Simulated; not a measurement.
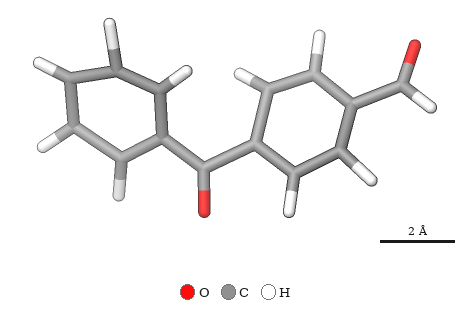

Figure 1. The structure (stick view, seen at a tilt). Bond lengths as drawn: C–C 1.29 to 1.59 Å, C–H 0.94 to 1.36 Å and C–O 1.19 to 1.23 Å.

## Run report: C₁₄H₁₀O₂, single-point calculation

C₁₄H₁₀O₂, SMILES O=Cc1ccc(C(=O)c2ccccc2)cc1, computed with RKS B3LYP/6-31G.

The geometry was changed on purpose from one at this level: r2SCAN-D4/def2-SVP. Figures and captions count atoms from 1; the log counts them from 0 in places.

The program's output:
```
Functional definition: B3LYP
  name "B3LYP"
  cite "Stephens, Devlin, Chabalowski & Frisch, J. Phys. Chem. 98, 11623 (1994) doi:10.1021/j100096a001"
  cite "Becke, Phys. Rev. A 38, 3098 (1988) doi:10.1103/PhysRevA.38.3098"
  cite "Lee, Yang & Parr, Phys. Rev. B 37, 785 (1988) doi:10.1103/PhysRevB.37.785"
  cite "Vosko, Wilk & Nusair, Can. J. Phys. 58, 1200 (1980) doi:10.1139/p80-159"
  parameter a0 = 0.2
  parameter ax = 0.72
  parameter ac = 0.81
  exchange = (1 - a0 - ax)*slater_x + ax*b88_x + a0*exact_x
  correlation = (1 - ac)*vwn_rpa_c + ac*lyp_c
these checks for a lower state are left out or cut short: stability, starts, cluster_reference, orbital_swaps, neighbouring_geometries, increment
2248 factors; integrals over basis functions are off by at most 2.5e-4 eV
mean field evaluation 1: about -18749.3883 eV, gradient 7.6e1 eV
mean field evaluation 2: about -18728.8470 eV, gradient 1.3e2 eV
mean field evaluation 4: about -18762.4127 eV, gradient 7.5e0 eV
mean field evaluation 8: about -18763.0676 eV, gradient 1.8e0 eV
mean field evaluation 16: about -18763.0774 eV, gradient 2.1e-3 eV
mean field -18763.07737604 eV, -689.5303754990 hartree, gradient 3.9e-6 eV, S^2 0.000000; 0 other end points of the search recorded, 0 dependent functions left out
the calculation of the forces begins
reference -18763.07786679 eV, -689.5303935335 hartree; 55, 55 occupied and 109, 109 virtual orbitals, 2248 factors
Total energy: -18763.07786679 eV, -689.5303935335 hartree
Atom 0 at     5.377705     1.078134    -0.282461 Å, force     0.421422     1.188519     0.159106 eV/Å
Atom 1 at     4.843808    -0.015904    -0.457507 Å, force     0.913077    -1.860345    -0.206226 eV/Å
Atom 2 at     3.397472    -0.216895    -0.540067 Å, force    -0.921568    -1.978415     1.360035 eV/Å
Atom 3 at     2.509235     0.982718    -0.371773 Å, force     3.257175    -3.334265     1.286650 eV/Å
Atom 4 at     1.226485     0.688214    -0.177358 Å, force    -4.875270    -4.100652    -3.073268 eV/Å
Atom 5 at     0.591966    -0.702310    -0.614973 Å, force     2.694539     0.477882     1.105952 eV/Å
Atom 6 at    -0.932790    -0.992902    -0.774861 Å, force     5.891415     3.078651     1.708747 eV/Å
Atom 7 at    -1.199683    -1.849086    -1.552185 Å, force    -1.982472    -3.935860    -3.326276 eV/Å
Atom 8 at    -1.834344    -0.184705    -0.058160 Å, force     0.105047     0.115013     1.530926 eV/Å
Atom 9 at    -1.531118     0.430366     1.206443 Å, force    -0.514939    -2.188404    -3.592173 eV/Å
Atom 10 at    -2.518675     0.881165     1.900460 Å, force    -6.597710     8.770650     6.906592 eV/Å
Atom 11 at    -3.897146     1.336850     1.478385 Å, force     7.720306    -8.221579    -8.246413 eV/Å
Atom 12 at    -4.168760     0.714556     0.182488 Å, force     2.693471    -1.745848     1.328747 eV/Å
Atom 13 at    -3.092739    -0.201914    -0.518747 Å, force    -6.099469     3.378511    -0.888808 eV/Å
Atom 14 at     1.510833    -1.825486    -0.860502 Å, force    -0.676493     1.349682     1.777518 eV/Å
Atom 15 at     2.892937    -1.699928    -0.510540 Å, force     0.929653     2.790095    -4.112866 eV/Å
Atom 16 at     5.536823    -0.940576    -0.535374 Å, force    -1.133166     0.907834     0.013067 eV/Å
Atom 17 at     2.854945     1.936038     0.014290 Å, force     0.683980     0.083756    -0.897612 eV/Å
Atom 18 at     0.503638     1.469417    -0.215456 Å, force    -0.668206     0.746287     0.817144 eV/Å
Atom 19 at    -0.657849     0.479809     1.696551 Å, force     3.714834    -0.430387     1.020170 eV/Å
Atom 20 at    -2.376191     1.659837     3.001387 Å, force     0.554742    -3.022921    -2.907459 eV/Å
Atom 21 at    -4.609419     1.743551     1.941902 Å, force    -5.215254     3.635694     4.376389 eV/Å
Atom 22 at    -5.152898     0.583042    -0.218726 Å, force    -0.614433     0.586552    -0.397837 eV/Å
Atom 23 at    -3.470941    -0.610622    -1.548247 Å, force     1.193693     0.401640     2.324801 eV/Å
Atom 24 at     1.168254    -2.829169    -1.169848 Å, force    -0.259515     0.770803     0.209460 eV/Å
Atom 25 at     3.576395    -2.618489    -0.925273 Å, force    -1.214856     2.537108     1.723633 eV/Å
Dipole moment:    -0.730650    -0.003310     0.255802 e Å
Checks for a lower state left out: stability, starts, cluster_reference, orbital_swaps, neighbouring_geometries, increment
```

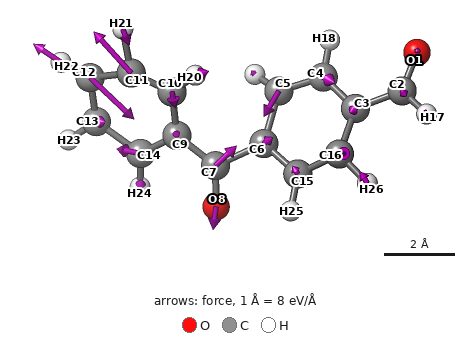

Figure 2. Forces on the atoms as pink arrows (ball-and-stick view, seen at a tilt; atoms are numbered from 1 in the order of the input); the smallest are left out. The largest act on C12 (13.97 eV/Å); C11 (12.97 eV/Å); H22 (7.72 eV/Å); C5 (7.07 eV/Å), among others. The geometry is not a stationary point of this energy.

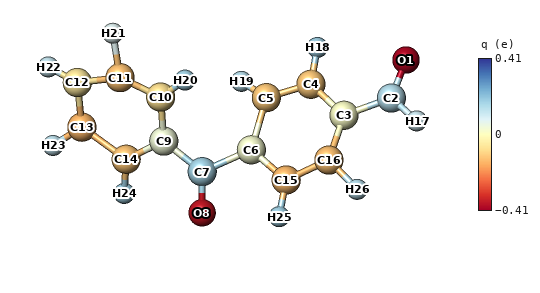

Figure 3. Mulliken charges, as the colour of each atom (ball-and-stick view, seen at a tilt; atoms are numbered from 1 in the order of the input). By element: O −0.39 to −0.36, C −0.14 to +0.17 and H +0.07 to +0.18 e.

The run was set up as follows.

Input file:
```yaml
crystal:
  periodic: [false, false, false]
  atoms:
    - {symbol: O, position_ang: [5.377705, 1.078134, -0.282461]}
    - {symbol: C, position_ang: [4.843808, -0.015904, -0.457507]}
    - {symbol: C, position_ang: [3.397472, -0.216895, -0.540067]}
    - {symbol: C, position_ang: [2.509235, 0.982718, -0.371773]}
    - {symbol: C, position_ang: [1.226485, 0.688214, -0.177358]}
    - {symbol: C, position_ang: [0.591966, -0.702310, -0.614973]}
    - {symbol: C, position_ang: [-0.932790, -0.992902, -0.774861]}
    - {symbol: O, position_ang: [-1.199683, -1.849086, -1.552185]}
    - {symbol: C, position_ang: [-1.834344, -0.184705, -0.058160]}
    - {symbol: C, position_ang: [-1.531118, 0.430366, 1.206443]}
    - {symbol: C, position_ang: [-2.518675, 0.881165, 1.900460]}
    - {symbol: C, position_ang: [-3.897146, 1.336850, 1.478385]}
    - {symbol: C, position_ang: [-4.168760, 0.714556, 0.182488]}
    - {symbol: C, position_ang: [-3.092739, -0.201914, -0.518747]}
    - {symbol: C, position_ang: [1.510833, -1.825486, -0.860502]}
    - {symbol: C, position_ang: [2.892937, -1.699928, -0.510540]}
    - {symbol: H, position_ang: [5.536823, -0.940576, -0.535374]}
    - {symbol: H, position_ang: [2.854945, 1.936038, 0.014290]}
    - {symbol: H, position_ang: [0.503638, 1.469417, -0.215456]}
    - {symbol: H, position_ang: [-0.657849, 0.479809, 1.696551]}
    - {symbol: H, position_ang: [-2.376191, 1.659837, 3.001387]}
    - {symbol: H, position_ang: [-4.609419, 1.743551, 1.941902]}
    - {symbol: H, position_ang: [-5.152898, 0.583042, -0.218726]}
    - {symbol: H, position_ang: [-3.470941, -0.610622, -1.548247]}
    - {symbol: H, position_ang: [1.168254, -2.829169, -1.169848]}
    - {symbol: H, position_ang: [3.576395, -2.618489, -0.925273]}
basis:
  gaussian: {orbitals: 6-31G, final_grid: {core_spheres: 5, valence_spheres: 4, degree: 11}, nuclear_model: gaussian}
hamiltonian: {xc: {name: B3LYP}}
scf: {lower_state_search: off}
output: {forces: true}
```

Command:
```bash
dft run in.yaml --threads 4 --pin off --events-out ev --progress --plain --max-ram 9574MiB
```

Results in brief:

| quantity | value |
| --- | --- |
| outcome | converged |
| total energy | −18763.0779 eV |
| largest force (length of the vector) | 13.971 eV/Å |
| dipole moment | 3.72 D |
| hardware | 4 threads of Arm Neoverse V1, 23 GiB of memory available, shared host |
| wall time | 4.3 s (CPU time 16 s) |
| peak memory | 0.93 GiB |
